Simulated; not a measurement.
# CH4O2Sn: a few dozen steps of dynamics

What does CH4O2Sn do in its first 25 fs at constant energy, with the temperature set to 700 K?

Method: revPBE/def2-SVP with D4 dispersion; program: unnamed code, Gaussian basis.

### 1 The geometry

The structure was relaxed beforehand with PBE0-D4 in a triple-zeta def2 set. Sn takes the def2 core potential; no spin-orbit term is included.

SMILES `O=[CH][SnH2][OH]`, 8 atoms, charge 0, spin multiplicity 1.

Atoms are counted from 1 here; the program's logs count them from 0.

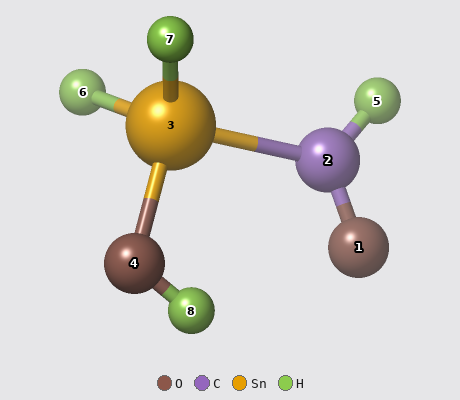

The geometry (oxygen brown, carbon purple, tin amber, hydrogen green); atoms are numbered from 1 in the order of the file.

### 2 The run

The input, in.yaml:

```yaml
crystal:
  periodic: [false, false, false]
  atoms:
    - {symbol: O, position_ang: [-1.118086, -0.241498, -1.690175]}
    - {symbol: C, position_ang: [-0.442750, 0.628498, -1.214227]}
    - {symbol: Sn, position_ang: [0.540182, 0.187120, 0.714882]}
    - {symbol: O, position_ang: [-0.114082, -1.641133, 0.989513]}
    - {symbol: H, position_ang: [-0.335364, 1.602649, -1.743328]}
    - {symbol: H, position_ang: [-0.007183, 1.156090, 2.009943]}
    - {symbol: H, position_ang: [2.245053, 0.143555, 0.628957]}
    - {symbol: H, position_ang: [-0.675670, -1.892482, 0.248536]}
basis:
  gaussian: {orbitals: def2-SVP}
hamiltonian: {xc: {name: revPBE}, dispersion: d4}
md: {timestep: 0.5 fs, n_steps: 50, ensemble: nve, temperature: 700, initial_velocities: maxwell_boltzmann, seed: 507}
```

Launch:

```bash
> dft run in.yaml --threads 2 --pin off --events-out ev --progress --plain --max-ram 4352MiB
```

Standard output:

```text
Functional definition: revPBE
  name "revPBE"
  cite "Zhang & Yang, Phys. Rev. Lett. 80, 890 (1998) doi:10.1103/PhysRevLett.80.890"
  cite "Perdew, Burke & Ernzerhof, Phys. Rev. Lett. 77, 3865 (1996) doi:10.1103/PhysRevLett.77.3865"
  parameter kappa = 1.245
  parameter beta = 0.06672455060314922
  exchange = pbe_x(kappa = kappa, mu = beta*pi^2/3)
  correlation = pbe_c(beta = beta)
967 factors; their error is unknown
mean field evaluation 1: about -11012.9699 eV, gradient 6.8e1 eV
mean field evaluation 2: about -10918.9207 eV, gradient 2.0e2 eV
mean field evaluation 4: about -11020.9208 eV, gradient 2.3e1 eV
mean field evaluation 8: about -11022.0925 eV, gradient 1.5e-1 eV
mean field evaluation 16: about -11022.0661 eV, gradient 1.2e-4 eV
mean field -11022.06609343 eV, -405.0534579087 hartree, gradient 1.8e-5 eV, S^2 0.000000; 0 other end points of the search recorded, 0 dependent functions left out
the calculation of the forces begins
reference -11022.06613941 eV, -405.0534595987 hartree; 24, 24 occupied and 64, 64 virtual orbitals, 967 factors
md step     0: t =     0.00 fs  T =   700.0 K  F+E_penalty+E_count = -11022.48205855 eV  E_kin = 0.542892 eV  conserved = -11021.93916656 eV  (28 SCF iters)
these checks for a lower state are left out or cut short: starts, cluster_reference, orbital_swaps, neighbouring_geometries, increment
967 factors; their error is unknown
mean field -11022.03607448 eV, -405.0523547329 hartree, gradient 2.3e-5 eV, S^2 0.000000; 0 other end points of the search recorded, 0 dependent functions left out
the calculation of the forces begins
reference -11022.03612070 eV, -405.0523564315 hartree; 24, 24 occupied and 64, 64 virtual orbitals, 967 factors
md step     1: t =     0.50 fs  T =   662.7 K  F+E_penalty+E_count = -11022.45296447 eV  E_kin = 0.513955 eV  conserved = -11021.93900958 eV  (30 SCF iters, 3 dispersion substeps)
these checks for a lower state are left out or cut short: starts, cluster_reference, orbital_swaps, neighbouring_geometries, increment
967 factors; their error is unknown
mean field evaluation 32: about -11021.9875 eV, gradient 2.2e-5 eV
mean field -11021.98752971 eV, -405.0505707453 hartree, gradient 2.2e-5 eV, S^2 0.000000; 0 other end points of the search recorded, 0 dependent functions left out
the calculation of the forces begins
reference -11021.98757617 eV, -405.0505724526 hartree; 24, 24 occupied and 64, 64 virtual orbitals, 967 factors
md step     2: t =     1.00 fs  T =   601.9 K  F+E_penalty+E_count = -11022.40526049 eV  E_kin = 0.466802 eV  conserved = -11021.93845855 eV  (30 SCF iters, 3 dispersion substeps)
[... from here on, the SCF cycles and remarks between the steps are left out ...]
md step     3: t =     1.50 fs  T =   528.0 K  F+E_penalty+E_count = -11022.34725220 eV  E_kin = 0.409511 eV  conserved = -11021.93774086 eV  (30 SCF iters, 3 dispersion substeps)
md step     4: t =     2.00 fs  T =   455.1 K  F+E_penalty+E_count = -11022.29004407 eV  E_kin = 0.352969 eV  conserved = -11021.93707490 eV  (30 SCF iters, 3 dispersion substeps)
md step     5: t =     2.50 fs  T =   396.5 K  F+E_penalty+E_count = -11022.24410258 eV  E_kin = 0.307492 eV  conserved = -11021.93661063 eV  (30 SCF iters, 3 dispersion substeps)
md step     6: t =     3.00 fs  T =   361.5 K  F+E_penalty+E_count = -11022.21679400 eV  E_kin = 0.280364 eV  conserved = -11021.93642981 eV  (30 SCF iters, 3 dispersion substeps)
md step     7: t =     3.50 fs  T =   353.9 K  F+E_penalty+E_count = -11022.21100765 eV  E_kin = 0.274448 eV  conserved = -11021.93656006 eV  (30 SCF iters, 3 dispersion substeps)
md step     8: t =     4.00 fs  T =   371.0 K  F+E_penalty+E_count = -11022.22471046 eV  E_kin = 0.287736 eV  conserved = -11021.93697464 eV  (30 SCF iters, 3 dispersion substeps)
md step     9: t =     4.50 fs  T =   404.7 K  F+E_penalty+E_count = -11022.25142634 eV  E_kin = 0.313847 eV  conserved = -11021.93757982 eV  (30 SCF iters, 3 dispersion substeps)
md step    10: t =     5.00 fs  T =   443.1 K  F+E_penalty+E_count = -11022.28182146 eV  E_kin = 0.343622 eV  conserved = -11021.93819958 eV  (31 SCF iters, 3 dispersion substeps)
md step    11: t =     5.50 fs  T =   474.4 K  F+E_penalty+E_count = -11022.30654167 eV  E_kin = 0.367946 eV  conserved = -11021.93859555 eV  (31 SCF iters, 3 dispersion substeps)
md step    12: t =     6.00 fs  T =   491.6 K  F+E_penalty+E_count = -11022.31986872 eV  E_kin = 0.381302 eV  conserved = -11021.93856720 eV  (30 SCF iters, 3 dispersion substeps)
md step    13: t =     6.50 fs  T =   495.7 K  F+E_penalty+E_count = -11022.32258343 eV  E_kin = 0.384458 eV  conserved = -11021.93812582 eV  (30 SCF iters, 3 dispersion substeps)
md step    14: t =     7.00 fs  T =   495.0 K  F+E_penalty+E_count = -11022.32151131 eV  E_kin = 0.383918 eV  conserved = -11021.93759346 eV  (31 SCF iters, 3 dispersion substeps)
md step    15: t =     7.50 fs  T =   499.2 K  F+E_penalty+E_count = -11022.32456549 eV  E_kin = 0.387151 eV  conserved = -11021.93741454 eV  (30 SCF iters, 3 dispersion substeps)
md step    16: t =     8.00 fs  T =   511.2 K  F+E_penalty+E_count = -11022.33422747 eV  E_kin = 0.396470 eV  conserved = -11021.93775759 eV  (31 SCF iters, 3 dispersion substeps)
md step    17: t =     8.50 fs  T =   524.5 K  F+E_penalty+E_count = -11022.34512188 eV  E_kin = 0.406770 eV  conserved = -11021.93835231 eV  (30 SCF iters, 3 dispersion substeps)
md step    18: t =     9.00 fs  T =   527.6 K  F+E_penalty+E_count = -11022.34793341 eV  E_kin = 0.409163 eV  conserved = -11021.93877040 eV  (29 SCF iters, 3 dispersion substeps)
md step    19: t =     9.50 fs  T =   511.9 K  F+E_penalty+E_count = -11022.33577385 eV  E_kin = 0.396990 eV  conserved = -11021.93878377 eV  (30 SCF iters, 3 dispersion substeps)
md step    20: t =    10.00 fs  T =   476.3 K  F+E_penalty+E_count = -11022.30784151 eV  E_kin = 0.369402 eV  conserved = -11021.93843924 eV  (30 SCF iters, 3 dispersion substeps)
md step    21: t =    10.50 fs  T =   426.9 K  F+E_penalty+E_count = -11022.26900493 eV  E_kin = 0.331089 eV  conserved = -11021.93791558 eV  (30 SCF iters, 3 dispersion substeps)
md step    22: t =    11.00 fs  T =   373.7 K  F+E_penalty+E_count = -11022.22718756 eV  E_kin = 0.289802 eV  conserved = -11021.93738554 eV  (30 SCF iters, 3 dispersion substeps)
md step    23: t =    11.50 fs  T =   327.1 K  F+E_penalty+E_count = -11022.19064915 eV  E_kin = 0.253685 eV  conserved = -11021.93696367 eV  (30 SCF iters, 3 dispersion substeps)
md step    24: t =    12.00 fs  T =   295.7 K  F+E_penalty+E_count = -11022.16605271 eV  E_kin = 0.229334 eV  conserved = -11021.93671903 eV  (30 SCF iters, 3 dispersion substeps)
md step    25: t =    12.50 fs  T =   284.4 K  F+E_penalty+E_count = -11022.15726029 eV  E_kin = 0.220565 eV  conserved = -11021.93669516 eV  (30 SCF iters, 3 dispersion substeps)
md step    26: t =    13.00 fs  T =   293.6 K  F+E_penalty+E_count = -11022.16461575 eV  E_kin = 0.227708 eV  conserved = -11021.93690822 eV  (30 SCF iters, 3 dispersion substeps)
md step    27: t =    13.50 fs  T =   319.0 K  F+E_penalty+E_count = -11022.18474662 eV  E_kin = 0.247424 eV  conserved = -11021.93732296 eV  (30 SCF iters, 3 dispersion substeps)
md step    28: t =    14.00 fs  T =   352.6 K  F+E_penalty+E_count = -11022.21124424 eV  E_kin = 0.273425 eV  conserved = -11021.93781959 eV  (30 SCF iters, 3 dispersion substeps)
md step    29: t =    14.50 fs  T =   384.8 K  F+E_penalty+E_count = -11022.23663672 eV  E_kin = 0.298441 eV  conserved = -11021.93819587 eV  (30 SCF iters, 3 dispersion substeps)
md step    30: t =    15.00 fs  T =   409.1 K  F+E_penalty+E_count = -11022.25552373 eV  E_kin = 0.317279 eV  conserved = -11021.93824496 eV  (30 SCF iters, 3 dispersion substeps)
md step    31: t =    15.50 fs  T =   425.1 K  F+E_penalty+E_count = -11022.26758268 eV  E_kin = 0.329665 eV  conserved = -11021.93791806 eV  (30 SCF iters, 3 dispersion substeps)
md step    32: t =    16.00 fs  T =   439.2 K  F+E_penalty+E_count = -11022.27804610 eV  E_kin = 0.340591 eV  conserved = -11021.93745464 eV  (29 SCF iters, 3 dispersion substeps)
md step    33: t =    16.50 fs  T =   459.9 K  F+E_penalty+E_count = -11022.29395381 eV  E_kin = 0.356682 eV  conserved = -11021.93727213 eV  (30 SCF iters, 3 dispersion substeps)
md step    34: t =    17.00 fs  T =   490.5 K  F+E_penalty+E_count = -11022.31801039 eV  E_kin = 0.380407 eV  conserved = -11021.93760321 eV  (30 SCF iters, 3 dispersion substeps)
md step    35: t =    17.50 fs  T =   524.7 K  F+E_penalty+E_count = -11022.34522812 eV  E_kin = 0.406968 eV  conserved = -11021.93826033 eV  (30 SCF iters, 3 dispersion substeps)
md step    36: t =    18.00 fs  T =   550.3 K  F+E_penalty+E_count = -11022.36564730 eV  E_kin = 0.426828 eV  conserved = -11021.93881959 eV  (30 SCF iters, 3 dispersion substeps)
md step    37: t =    18.50 fs  T =   556.5 K  F+E_penalty+E_count = -11022.37058477 eV  E_kin = 0.431600 eV  conserved = -11021.93898504 eV  (30 SCF iters, 3 dispersion substeps)
md step    38: t =    19.00 fs  T =   539.6 K  F+E_penalty+E_count = -11022.35721984 eV  E_kin = 0.418482 eV  conserved = -11021.93873738 eV  (30 SCF iters, 3 dispersion substeps)
md step    39: t =    19.50 fs  T =   504.0 K  F+E_penalty+E_count = -11022.32914018 eV  E_kin = 0.390903 eV  conserved = -11021.93823675 eV  (30 SCF iters, 3 dispersion substeps)
md step    40: t =    20.00 fs  T =   459.5 K  F+E_penalty+E_count = -11022.29404592 eV  E_kin = 0.356370 eV  conserved = -11021.93767622 eV  (30 SCF iters, 3 dispersion substeps)
md step    41: t =    20.50 fs  T =   417.2 K  F+E_penalty+E_count = -11022.26075578 eV  E_kin = 0.323550 eV  conserved = -11021.93720552 eV  (30 SCF iters, 3 dispersion substeps)
md step    42: t =    21.00 fs  T =   386.6 K  F+E_penalty+E_count = -11022.23676440 eV  E_kin = 0.299844 eV  conserved = -11021.93692044 eV  (30 SCF iters, 3 dispersion substeps)
md step    43: t =    21.50 fs  T =   373.6 K  F+E_penalty+E_count = -11022.22663635 eV  E_kin = 0.289764 eV  conserved = -11021.93687246 eV  (30 SCF iters, 3 dispersion substeps)
md step    44: t =    22.00 fs  T =   379.2 K  F+E_penalty+E_count = -11022.23116180 eV  E_kin = 0.294092 eV  conserved = -11021.93707015 eV  (30 SCF iters, 3 dispersion substeps)
md step    45: t =    22.50 fs  T =   399.5 K  F+E_penalty+E_count = -11022.24726950 eV  E_kin = 0.309804 eV  conserved = -11021.93746547 eV  (30 SCF iters, 3 dispersion substeps)
md step    46: t =    23.00 fs  T =   426.7 K  F+E_penalty+E_count = -11022.26887433 eV  E_kin = 0.330936 eV  conserved = -11021.93793857 eV  (30 SCF iters, 3 dispersion substeps)
md step    47: t =    23.50 fs  T =   452.0 K  F+E_penalty+E_count = -11022.28885177 eV  E_kin = 0.350551 eV  conserved = -11021.93830051 eV  (30 SCF iters, 3 dispersion substeps)
md step    48: t =    24.00 fs  T =   468.9 K  F+E_penalty+E_count = -11022.30198193 eV  E_kin = 0.363625 eV  conserved = -11021.93835691 eV  (30 SCF iters, 3 dispersion substeps)
md step    49: t =    24.50 fs  T =   476.8 K  F+E_penalty+E_count = -11022.30780993 eV  E_kin = 0.369766 eV  conserved = -11021.93804373 eV  (30 SCF iters, 3 dispersion substeps)
these checks for a lower state are left out or cut short: starts, cluster_reference, orbital_swaps, neighbouring_geometries, increment
967 factors; their error is unknown
mean field -11021.90402315 eV, -405.0475019361 hartree, gradient 1.9e-5 eV, S^2 0.000000; 0 other end points of the search recorded, 0 dependent functions left out
the calculation of the forces begins
reference -11021.90406954 eV, -405.0475036408 hartree; 24, 24 occupied and 64, 64 virtual orbitals, 967 factors
967 factors; their error is unknown
mean field evaluation 416: about -11021.6557 eV, gradient 8.4e0 eV
mean field -11021.90402315 eV, -405.0475019361 hartree, gradient 1.9e-5 eV, S^2 0.000000; 1 other end points of the search recorded, 0 dependent functions left out
the calculation of the forces begins
reference -11021.90406954 eV, -405.0475036408 hartree; 24, 24 occupied and 64, 64 virtual orbitals, 967 factors
md step    50: t =    25.00 fs  T =   482.0 K  F+E_penalty+E_count = -11022.31136047 eV  E_kin = 0.373798 eV  conserved = -11021.93756274 eV  (28 SCF iters, 3 dispersion substeps)
Total energy: -11022.31140686 eV, -405.0624730111 hartree
Atom 0 at    -1.026317    -0.290809    -1.729458 Å, force    -1.467206    -2.698489    -1.799153 eV/Å
Atom 1 at    -0.626531     0.683560    -1.211137 Å, force     1.871227     1.121926     2.126763 eV/Å
Atom 2 at     0.569383     0.194270     0.714495 Å, force    -0.479685    -0.403342     0.101783 eV/Å
Atom 3 at    -0.257038    -1.686286     1.008548 Å, force     1.073327     1.265575     1.565936 eV/Å
Atom 4 at    -0.868827     1.691851    -1.565582 Å, force    -0.195103     1.168076    -0.309436 eV/Å
Atom 5 at    -0.090368     1.125031     1.994664 Å, force    -0.070646     0.201944     0.324695 eV/Å
Atom 6 at     2.304746     0.133656     0.894056 Å, force    -0.053093    -0.048982    -0.174876 eV/Å
Atom 7 at    -0.555365    -1.939522     0.151109 Å, force    -0.678821    -0.606709    -1.835713 eV/Å
Dipole moment:     0.151046     0.554691    -0.316368 e Å
```

Run time: 62 s. Hardware: 2 threads of Arm Neoverse V2, shared host.

### 3 The trajectory

One row in 4; energies are counted from the first frame:

```csv
time (fs),T (K),potential (meV),conserved (meV),Sn3–H6 (Å)
0.0,700,0.0,0.00,1.708
2.0,455,192.0,2.09,1.658
4.0,371,257.3,2.19,1.653
6.0,492,162.2,0.60,1.695
8.0,511,147.8,1.41,1.760
10.0,476,174.2,0.73,1.817
12.0,296,316.0,2.45,1.845
14.0,353,270.8,1.35,1.834
16.0,439,204.0,1.71,1.790
18.0,550,116.4,0.35,1.726
20.0,459,188.0,1.49,1.671
22.0,379,250.9,2.10,1.654
24.0,469,180.1,0.81,1.685
```

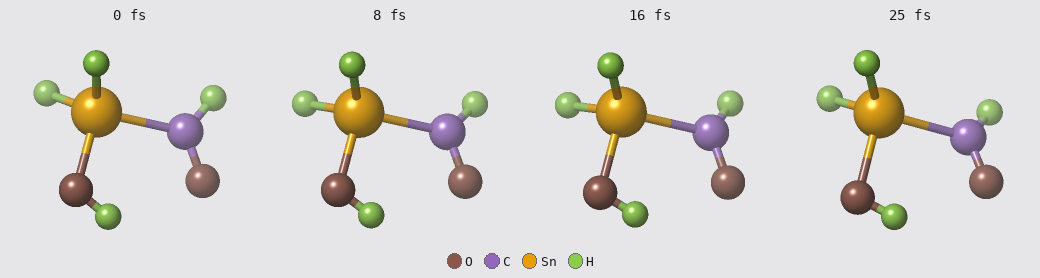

Four frames; sticks are those of the first frame.

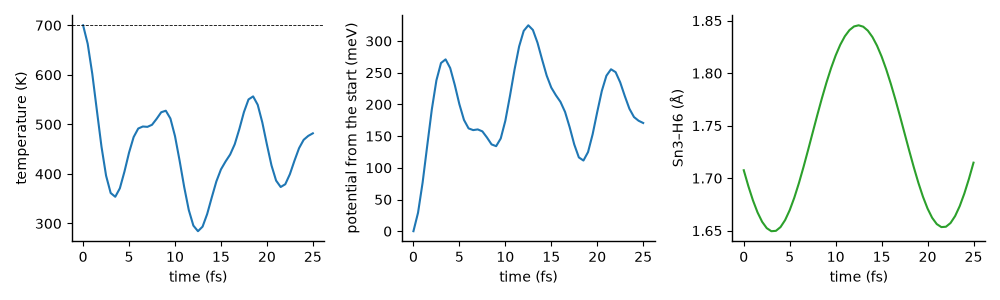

Temperature (the set value dashed), potential energy and the bond that swings most.

Positions (Å) and forces (eV/Å) at 25.0 fs:

```xyz
8

O    -1.026   -0.291   -1.729   -1.467   -2.698   -1.799
C    -0.627    0.684   -1.211    1.871    1.122    2.127
Sn    0.569    0.194    0.714   -0.480   -0.403    0.102
O    -0.257   -1.686    1.009    1.073    1.266    1.566
H    -0.869    1.692   -1.566   -0.195    1.168   -0.309
H    -0.090    1.125    1.995   -0.071    0.202    0.325
H     2.305    0.134    0.894   -0.053   -0.049   -0.175
H    -0.555   -1.940    0.151   -0.679   -0.607   -1.836
```

### 4 Results

| quantity | value |
| --- | --- |
| length | 50 steps of 0.5 fs |
| temperature, first and last frame | 700, 482 K |
| temperature, second half | mean 433 K, from 284 to 557 K |
| swing of the potential | 325 meV |
| largest change of the conserved energy | 2.74 meV |
| range of Sn3–H6 | 1.649 to 1.846 Å |

What this shows: From 700 K at the start the temperature swings between 284 and 700 K: with 8 atoms it has no steady value yet; starting near a minimum, about half of the kinetic energy flows into the potential. The conserved energy moves by 2.74 meV, 0.8 % of the potential's swing, so the step is short enough for this stretch. Sn3–H6 swings most, by 0.20 Å; no bond breaks. A run of 25 fs gives no averages.
